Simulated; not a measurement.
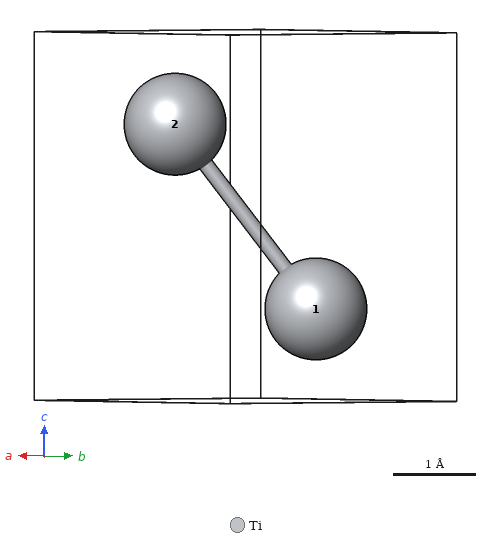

**Figure 1.** The structure as given in the input (ball-and-stick view of the cell of the calculation, seen at an oblique angle; atoms are numbered from 1 in the order of the input). Near neighbours in the crystal (not all of them lie inside the picture): Ti has 12 Ti at 2.87 to 3.03 Å.

**Run report: Ti, single-point calculation**

The run: single-point calculation of Ti (P6₃/mmc, 2 atoms in the cell). Method and program: DFT, PBE, plane waves, PAW, no spin polarisation.

The structure derives from an entry of the Crystallography Open Database. Figures and captions count atoms from 1; the log counts them from 0 in places.

**What the program printed**
```
Engine: dft, x86_64-unknown-linux-gnu
Pseudopotentials: kind: paw
Pseudopotential: Ti, paw, valence charge 12, recommended cutoff 420 eV (normal), Ti.paw
Functional definition: PBE
  parameter kappa = 0.804
  parameter beta = 0.06672455060314922
  exchange = pbe_x(kappa = kappa, mu = beta*pi^2/3)
  correlation = pbe_c(beta = beta)
Crystal: 2 atoms, lattice volume = 36.037 Å³
Basis set: ecut = 420 eV, 699 PW (Γ), exchange–correlation on 48×48×64 points (8 copies of the dense FFT grid, shifted against one another)
Bands: 16, of which v1, the nominal top of the filled ones, is band 12 counted from 1 (11 counted from 0)
Symmetry: 24 space group operations
Space group: P63/mmc (ITA 194), of the structure as read, at distance tolerance 3.3e-5 Å
k-points: 427 of 6912
Non-local potential: Ti, projectors of the file, l = 0: 3, l = 1: 2, l = 2: 3, l = 3: 1
PAW form: soft (Blöchl's): semilocal exchange-correlation on the pseudo side does not see the compensation charge
PAW one-centre angular grid: Ti, 590 points (default); XC on 64 Gauss nodes
Initial density: superposition of atomic densities (neutral atoms: chi_scale 0, normalization atom), corrected by the library's trained network
Initial wavefunctions: pseudopotential atomic-orbital guess
Functional: x = pbe(κ = 0.804, μ = 0.2195149727645171), c = pbe(β = 0.06672455060314922)
SCF iter   1: F=—  HF=-4999.305068 eV  |F-HF|=—  |Δ(HF+E_count)|=         —  Δρ=6.08e-3  dr2=7.83e-3  ethr=1.77e-3  ⟨swp⟩=3.6  Hψ=27331  notcnv=0
preconditioner: auto → none  [metal: Δε(μ)=0.011 eV  Ē_g=2.758 eV  σ=0.100 eV  W_gap=0.06  n_scr=8 (ndim 8)  ℏωp=17.5 eV  f_vac=0.000  D(μ)=1.95/eV (n_scr^D=22)  sad-step TF]
SCF iter   2: F=—  HF=-4999.302991 eV  |F-HF|=—  |Δ(HF+E_count)|=   2.08e-3  Δρ=2.91e-3  dr2=2.04e-3  ethr=3.26e-5  ⟨swp⟩=1.0  Hψ=10248  notcnv=0
SCF iter   3: F=—  HF=-4999.302784 eV  |F-HF|=—  |Δ(HF+E_count)|=   2.07e-4  Δρ=3.40e-4  dr2=1.71e-5  ethr=8.51e-6  ⟨swp⟩=2.5  Hψ=10362  notcnv=0
SCF iter   4: F=—  HF=-4999.302763 eV  |F-HF|=—  |Δ(HF+E_count)|=   2.05e-5  Δρ=8.27e-5  dr2=1.98e-6  ethr=7.12e-8  ⟨swp⟩=2.1  Hψ=11143  notcnv=0
iter 5 did not close the SCF: its close was put off for the readings that it lacked (scf_convergence_deferred on its scf_iter line)
SCF iter   5: F=-4999.302763 eV  HF=-4999.302763 eV  |F-HF|=2.71e-9  |Δ(HF+E_count)|=   4.45e-7  Δρ=1.67e-5  dr2=5.52e-8  ethr=8.24e-9  ⟨swp⟩=2.1  Hψ=10684  notcnv=0
SCF iter   6: F=-4999.302763 eV  HF=-4999.302763 eV  |F-HF|=5.00e-11  |Δ(HF+E_count)|=   1.98e-8  Δρ=1.58e-6  dr2=4.87e-10  ethr=2.30e-10  ⟨swp⟩=2.0  Hψ=21006  notcnv=0
SCF 1 converged in 6 iterations: F = -4999.302763 eV  dr2 = 4.87e-10
  greatest PAW one-centre occupation: 0.999 electrons in one spin orbital (limit 2), on the Ti atom at site 1 (counted from 0), in its partial waves of l = 0
SCF converged after 6 iterations
Free energy (F): -4999.302763 eV
Harris-Foulkes:  -4999.302763 eV  (|F-HF|=5.00e-11)
Internal energy: -4999.292647 eV  (E = F + TS)
E sigma→0 (E₀):  -4999.297705 eV
Entropy (-TS):   -0.010116 eV (-5.058 meV/atom)
Fermi energy:    12.835027 eV
--- Per-component energies (eV) ---
  E_band       = -329.758478
  E_kinetic    = 542.883467
  E_local      = -1669.234844  (includes V_loc(G=0)·N_el)
  E_nonlocal   = 16.012662
  E_hartree    = 682.463308
  E_xc         = -194.327100
  E_vxc        = -243.048627  (∫ρ·V_xc dr)
  E_paw        = -2094.879126  (= ΣΔE_a)
  E_vpaw       = -341.297047  (= ΣTr[D̂ρ^β])
  E_aug_tail   = 0.000242  (compensation charges beyond the density's cutoff)
  E_ewald      = -2282.211256
  E_smearing   = -0.010116  (= −TS)
  E_closure    = 0.000000  (closes the sum)
  Σ components = -4999.302763   (vs F -4999.302763, Δ=0.00e0)
--- Forces (eV/Å), atoms counted from 1 ---
  atom   1  Ti     0.00000000    -0.00000000     0.00000000
  atom   2  Ti     0.00000000     0.00000000     0.00000000
  max |Σ_I F_I| component: 1.85e-17 eV/Å
--- Stress (GPa, compression-positive) ---
       -5.353790       0.000000       0.000000
        0.000000      -5.353790       0.000000
        0.000000       0.000000      -0.002674
  P = ⅓ Tr σ = -3.5701 GPa (-35.701 kbar)
--- Band table (eV; the first three rows and the last of 427) ---
  k-point 0: bands = ["-44.0837", "-43.9399", "-20.6854", "-20.1059", "-20.1059", "-19.9869", "-19.9869", "-19.9868", "6.7161", "10.2463", "13.5013", "13.5013", "13.9869", "13.9875", "14.0642", "14.0642"]
  k-point 1: bands = ["-44.0813", "-43.9423", "-20.6740", "-20.1039", "-20.1039", "-19.9992", "-19.9890", "-19.9890", "6.7775", "10.2251", "13.4455", "13.4455", "13.8573", "13.9520", "14.0200", "14.0200"]
  k-point 2: bands = ["-44.0742", "-43.9496", "-20.6404", "-20.0979", "-20.0979", "-20.0356", "-19.9949", "-19.9949", "6.9595", "10.1442", "13.3449", "13.3449", "13.5482", "13.8490", "13.9029", "13.9029"]
  k-point 426: bands = ["-43.9558", "-43.9558", "-20.5082", "-20.5082", "-20.2874", "-20.2874", "-20.0622", "-20.0622", "11.5770", "11.5770", "11.7786", "11.7786", "12.5705", "12.5705", "14.4837", "14.4837"]
```

The run was set up as follows.

**Input**
```yaml
crystal:
  lattice:
    - [3.0266118032, 0.0, 0.0]
    - [-1.5133059016, 2.6211227089, 0.0]
    - [0.0, 0.0, 4.542606873]
  atoms:
    - { symbol: Ti, position: [0.3333333333, 0.6666666667, 0.25] }
    - { symbol: Ti, position: [0.6666666667, 0.3333333333, 0.75] }
basis:
  ecutwfc: 420
kpoints:
  mp_grid: { grid: [24, 24, 12] }
hamiltonian:
  xc: pbe
scf:
  occupations: { method: gaussian, width: 0.1 }
  lower_state_search: "off"
output:
  forces: true
  eigenvalues: true
  stress: true
```

Launched with:
```bash
dft run input.yaml --threads 1 --pin off --max-ram 2560MiB --backend cpu --events-out ev --progress --plain --runs-dir out
```

**Summary**

```csv
quantity,value
outcome,converged
space group (tolerance 0.01 Å),P6₃/mmc (194)
electrons treated,24
free energy,−4999.3028 eV
Fermi energy,12.835 eV
gap on the k-point mesh,none (metallic)
pressure,−3.57 GPa
largest force (length of the vector),under 0.001 eV/Å
hardware,"1 thread of AMD EPYC (Zen 5), 64 GiB of memory available, shared host"
wall time,3.9 s
peak memory,0.54 GiB
```

Settings chosen away from the usual ones: scf.lower_state_search set to off.
